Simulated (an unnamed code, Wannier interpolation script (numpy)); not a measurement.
# CaPd: Hall response under strain, part 2 of 2

How sensitive is the Hall response of CaPd to the lattice?

unnamed code; PBEsol, plane waves, spinors with spin–orbit coupling; Wannier interpolation.

So far, spin Hall conductivity: step 4 (sums over the zone) 142; step 7 (Berry-phase sums) 151.

### Step 8. SCF on spinors, the unnamed code

Level of this step: PBEsol plane-wave DFT on spinors with spin-orbit coupling, PAW potentials (unnamed code).

The cell is changed (volume strain -0.060, counted from the unstrained cell), and the chain is run anew.

The cell differs from the one that the last finished run ended in (a 3.470 → 3.434 Å, b 3.470 → 3.434 Å, c 3.470 → 3.434 Å).

Input file input.yaml:

```yaml
crystal:
  lattice:
    - [3.4341208, 0.0, 0.0]
    - [0.0, 3.4341208, 0.0]
    - [0.0, 0.0, 3.4341208]
  atoms:
    - { symbol: Ca, position: [0.0, 0.0, 0.0] }
    - { symbol: Pd, position: [0.5, 0.5, 0.5] }
kpoints:
  mp_grid: { grid: [6, 6, 6] }
  band_path:
    path:
      - [0.0, 0.0, 0.0]
      - [0.0, 0.5, 0.0]
      - [0.5, 0.5, 0.0]
      - [0.0, 0.0, 0.0]
      - [0.5, 0.5, 0.5]
      - [0.0, 0.5, 0.0]
    npoints: 15
scf:
  occupations: { method: fermi_dirac, width: 0.05 }
  n_extra_bands: 26
  max_iter: 120
hamiltonian:
  xc: pbesol
magnetization:
  noncollinear: true
  spin_orbit: true
output:
  write_bands: true
  eigenvalues: true
checkpoint:
  write: ck
```

Launch:

```
$ dft run input.yaml --threads 4 --pin off --max-ram 9216MiB --backend cpu --events-out ev --progress --plain --runs-dir out
```

Numbers of over 12 decimals in the logs are rounded to 6 here.

Output:

```text
[...]
Crystal: 2 atoms, lattice volume = 40.499 Å³
Basis set: ecut = 420 eV, 751 PW (Γ)
Bands: 54, of which v1, the nominal top of the filled ones, is band 28 counted from 1 (27 counted from 0)
Symmetry: 48 space group operations + 48 with time reversal
[...]
k-points: 20 of 216
Projection manifold: j_resolved (fully-relativistic pseudo-atomic orbitals)
[...]
k-point 0: bands = [... 24 lower, 10.4035, 10.4035, 10.6613, 10.6613, 15.6726, 15.6726, 15.6726, 15.6726, ... 22 higher]
  k-point 1: bands = [... 24 lower, 10.3998, 10.3998, 10.6403, 10.6403, 15.4663, 15.4663, 15.4841, 15.4841, ... 22 higher]
  k-point 2: bands = [... 24 lower, 10.3392, 10.3392, 10.6641, 10.6641, 14.0053, 14.0053, 15.0296, 15.0296, ... 22 higher]
  k-point 19: bands = [... 24 lower, 11.1670, 11.1670, 12.7667, 12.7667, 12.9890, 12.9890, 12.9890, 12.9890, ... 22 higher]
[key lines of the parts left out:]
SCF converged after 12 iterations
Magnetization: |M| = 0.0000 μB,  M = (+0.0000, +0.0000, +0.0000) μB
Free energy (F): -8703.623656 eV
Fermi energy:    12.393539 eV
```

Elapsed: 6.7 s, on 4 threads of Intel Xeon Platinum 8259CL at 2.50GHz (Skylake/Cascade Lake), shared host; peak memory 0.55 GiB.

This step gave:

```
Fermi energy : 12.39 eV
```

The run, held to time reversal, converged; its Fermi energy lies at 12.39 eV on this program's zero.

### Step 9. The Wannier set

The Wannier step is made anew for this run.

Trial orbitals: Ca 4s, Ca 4p, Ca 3d, Pd 5s, Pd 5p and Pd 4d (36 spinor functions). The windows are counted from the Fermi energy of the run before: outer to 33.5 eV above it, frozen to 3.0 eV.

input.yaml, the sections that differ from step 8:

```yaml
kpoints:
  mp_grid: { grid: [6, 6, 6] }
checkpoint:
  read: ck
output:
  wannier:
    kmesh: [4, 4, 4]
    projections:
      - { species: Ca, l: s, shell: 4 }
      - { species: Ca, l: p, shell: 4 }
      - { species: Ca, l: d, shell: 3 }
      - { species: Pd, l: s, shell: 5 }
      - { species: Pd, l: p, shell: 5 }
      - { species: Pd, l: d, shell: 4 }
    seedname: w
    disentanglement:
      window: [6.99, 45.88]
      frozen_window: [6.99, 15.39]
      conv_tol: 1.0e-07
      mix: 1.0
    minimise: true
    conv_tol: 1.0e-05
    max_iter: 1500
    write_tb: true
# crystal, scf, hamiltonian, magnetization: as in step 8
```

Output:

```text
[...]
Crystal: 2 atoms, lattice volume = 40.499 Å³
Basis set: ecut = 420 eV, 751 PW (Γ)
Bands: 54, of which v1, the nominal top of the filled ones, is band 28 counted from 1 (27 counted from 0)
Symmetry: 48 space group operations + 48 with time reversal
[...]
k-points: 20 of 216
Projection manifold: j_resolved (fully-relativistic pseudo-atomic orbitals)
[...]
k-point 2: bands = [... 24 lower, 10.3392, 10.3392, 10.6641, 10.6641, 14.0053, 14.0053, 15.0296, 15.0296, ... 22 higher]
  k-point 19: bands = [... 24 lower, 11.1669, 11.1669, 12.7667, 12.7667, 12.9890, 12.9890, 12.9890, 12.9890, ... 22 higher]
Wannier search: line search 1 of at most 1500: gauge-dependent spread (as the search counts it) 21.0616714 Å², largest recent change 1.2e1 Å² and fall left 1.6e-1 Å² against conv_tol 1.0e-5 Å², 0 stops escaped
[key lines of the parts left out:]
SCF converged after 3 iterations
Magnetization: |M| = 0.0000 μB,  M = (+0.0000, +0.0000, +0.0000) μB
Free energy (F): -8703.623656 eV
Fermi energy:    12.393525 eV
```

The job ended after 13 s (4 threads; peak memory 0.58 GiB; 34 s of CPU time).

This step gave:

```yaml
gauge_invariant_spread: 33.30 Å²
total_spread: 40.55 Å²
line_searches_of_the_spread: 34
subspace_iterations: 46
mean_miss_of_frozen_states_between_mesh_points: 0.006454 eV
```

The run warns that some states missed the solver's threshold; the test on the path below shows whether that reached the model.

### Step 10. Sums over the zone

The script again builds its own model from the overlaps and sums it.

Input file berry.in:

```
seed = w
model = projections
fermi_energy = 12.39354
temperature = 100
threads = 4
electrons = 12
meshes = 24 24 24  48 48 48  72 72 72
reduce_mesh = true
outer_window = 6.99 45.57
frozen_window = 6.99 15.39
subspace_iterations = 15
spread_steps = 150
start = atomic
broadening = 0.1
bands_file = bands.tsv
path = 0 0 0  0 0.5 0  0.5 0.5 0  0 0 0  0.5 0.5 0.5  0 0.5 0
check_window = 1.5
```

Launch:

```
$ python berry.py berry.in
```

Output:

```text
Wannier interpolation of Berry-phase quantities

 bands 84, functions 36, k-points 64 (4 4 4), neighbours 6
 states in the outer window: 58 to 66; frozen: 12 to 16
 subspace: Omega_I = 33.2712 A^2 after 15 iterations; least singular value of the projections 1.66e-02; spread descent 41 steps; share on the trial orbitals 0.9814
 total spread 53.6597 A^2
   n      centre (A)                     spread (A^2)
   1   -0.0001    0.0000    0.0000     1.9449
   2    0.0000   -0.0001    0.0000     1.9449
   3    0.0000    0.0000    0.0000     2.5439
   4    0.0000    0.0000    0.0000     2.5439
   5    0.0001    0.0000    0.0000     2.5443
   6   -0.0001    0.0000    0.0000     2.5443
[...]
sums are averaged over 96 operations of the point group (48 with time reversal)
 Fermi level of the model for 12 electrons at 100 K: 12.5667 eV (+173 meV from the typed one)

 bands on the path within 1.5 eV of the Fermi level: miss against the run's own, r.m.s. 31.6 meV, largest 145 meV (392 levels)
 model ready after 12 s

 anomalous Hall conductivity at the Fermi level (S/cm)
   mesh            T = 0: yz          zx          xy    |  T: yz          zx          xy       seconds   points summed
   24   24   24          0.0         0.0         0.0  |         0.0         0.0         0.0      14.5     13824
   48   48   48          0.0         0.0         0.0  |         0.0         0.0         0.0       5.4      5376
   72   72   72          0.0         0.0         0.0  |         0.0         0.0         0.0      12.9     14080
 mesh 24 24 24: spin Hall z:xy x:yz y:zx     163.8     163.8     163.8; orbital    -640.5    -640.5    -640.5; Nernst   0.000   0.000   0.000
 mesh 48 48 48: spin Hall z:xy x:yz y:zx     162.2     162.2     162.2; orbital    -646.8    -646.8    -646.8; Nernst   0.000   0.000   0.000
 mesh 72 72 72: spin Hall z:xy x:yz y:zx     160.1     160.1     160.1; orbital    -641.4    -641.4    -641.4; Nernst   0.000   0.000   0.000
 largest part removed by the averaging on the shifted mesh 24 24 24 (noise of model and mesh): ahc 0, shc 10, ohc 118

 at the Fermi level, T = 100 K: states below 11.998, density of states 0.809 /eV a cell
[...]
plasma energies xx yy zz (eV):    5.176    5.176    5.176
[...]
spin Hall conductivity ((hbar/e) S/cm); rows current, columns field
   x         0.0        0.0        0.0
             0.0        0.0      160.1
             0.0     -160.1        0.0
   y         0.0        0.0     -160.1
             0.0        0.0        0.0
           160.1        0.0        0.0
   z         0.0      160.1        0.0
          -160.1        0.0        0.0
             0.0        0.0        0.0
 orbital (atom-centred) Hall conductivity ((hbar/e) S/cm); rows current, columns field
   x         0.0        0.0        0.0
             0.0        0.0     -641.4
             0.0      641.4        0.0
   y         0.0        0.0      641.4
             0.0        0.0        0.0
          -641.4        0.0        0.0
   z         0.0     -641.4        0.0
           641.4        0.0        0.0
             0.0        0.0        0.0
[...]
done after 45 s
```

Wall time 45 s (4 threads); peak memory 0.32 GiB; 2.5 min of CPU time.

Counting electrons on the dense mesh moves the Fermi energy by +173 meV from the typed one; the mesh and smearing of the self-consistent run and the miss of the model all enter. All sums of the script use the moved value.

The model follows the run's bands within 1.5 eV of the Fermi energy to 32 meV r.m.s. and 145 meV at worst, inside the 50 and 400 meV that were set as limits.

On the meshes from coarse to fine the spin Hall component z:xy at 100 K reads 164, 162 and 160 (hbar/e) S/cm. The last step changes it by about 1 %, so at the Fermi energy the sum has settled for this model.

### Step 11. Trends

| run | spin Hall conductivity ((hbar/e) S/cm) | miss along the path near the Fermi energy, r.m.s. (eV) | core-minutes |
| --- | --- | --- | --- |
| unstrained | 142 | 0.0291 | 6.2 |
| volume strain -0.030 | 151 | 0.0311 | 4.0 |
| volume strain -0.060 | 160 | 0.0316 | 4.3 |

The runs together, line z:xy. The spin Hall conductivity, z:xy by shift of the Fermi energy, zero at the neutral filling; values in (hbar/e) S/cm:

| shift of the Fermi energy (eV) | unstrained | volume strain -0.030 | volume strain -0.060 |
| --- | --- | --- | --- |
| -1.4 | 171 | 158 | 144 |
| -1.2 | 140 | 130 | 120 |
| -1.0 | 123 | 118 | 111 |
| -0.8 | 127 | 121 | 116 |
| -0.6 | 169 | 160 | 154 |
| -0.4 | 616 | 529 | 469 |
| -0.2 | 236 | 264 | 278 |
| 0.0 | 142 | 151 | 160 |
| 0.2 | 136 | 154 | 192 |
| 0.4 | 180 | 187 | 183 |
| 0.6 | 97.3 | 90.1 | 83.8 |
| 0.8 | 67.4 | 64.9 | 62.6 |
| 1.0 | 60.2 | 56.8 | 53.3 |
| 1.2 | 51.2 | 47.3 | 43.2 |
| 1.4 | -4.00 | 6.60 | 9.00 |

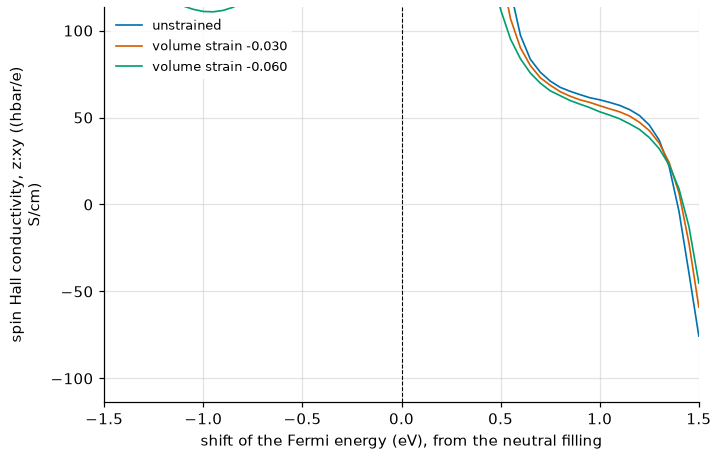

Spin Hall conductivity, z:xy, plotted against shift of the Fermi energy.

The three components z:xy, x:yz and y:zx, in (ħ/e) S/cm:

| run | z:xy | x:yz | y:zx |
| --- | --- | --- | --- |
| unstrained | 142 | 142 | 142 |
| volume strain -0.030 | 151 | 151 | 151 |
| volume strain -0.060 | 160 | 160 | 160 |

### Step 12. Summary of results

| Item | Value |
| --- | --- |
| spin Hall conductivity z:xy, unstrained | 142 (hbar/e) S/cm |
| spin Hall conductivity z:xy, volume strain -0.030 | 151 (hbar/e) S/cm |
| spin Hall conductivity z:xy, volume strain -0.060 | 160 (hbar/e) S/cm |

In words: The three components, equal by symmetry, span 142 to 160 (ħ/e) S/cm over the 3 runs whose values stand. Atoms moved with the cell and were not relaxed. The key l_leaves_out is set in some of the runs alone, so the orbital Hall values in their logs rest on different operators. Some of the Wannier steps also ran the program's own minimisation, which adds to their cost and isn't used in the sums. Only the intrinsic part is computed; wherever there are carriers, scattering adds side-jump and skew parts of either sign. The cell comes from a database of computed structures and need not be a phase that has been made.

[Logs and program files are shortened in this print: banners, set-up blocks, solver, clock and traceback lines can be left out without a mark of their own.]

[Logs are printed without paths, hosts, clocks, repeated set-up lines and the standing remarks that a program may print on its own settings, such as how far it seeks lower states.]

[Hosts, paths, dates, database ids (printed as entryN), source tags and the programs' standing remarks are cut or masked in the printed files.]

[Where a cell is said to come from a database of computed structures, the database is the Materials Project.]

[Lattice constants of own cells that a recipe calls measured were typed without a cited source.]
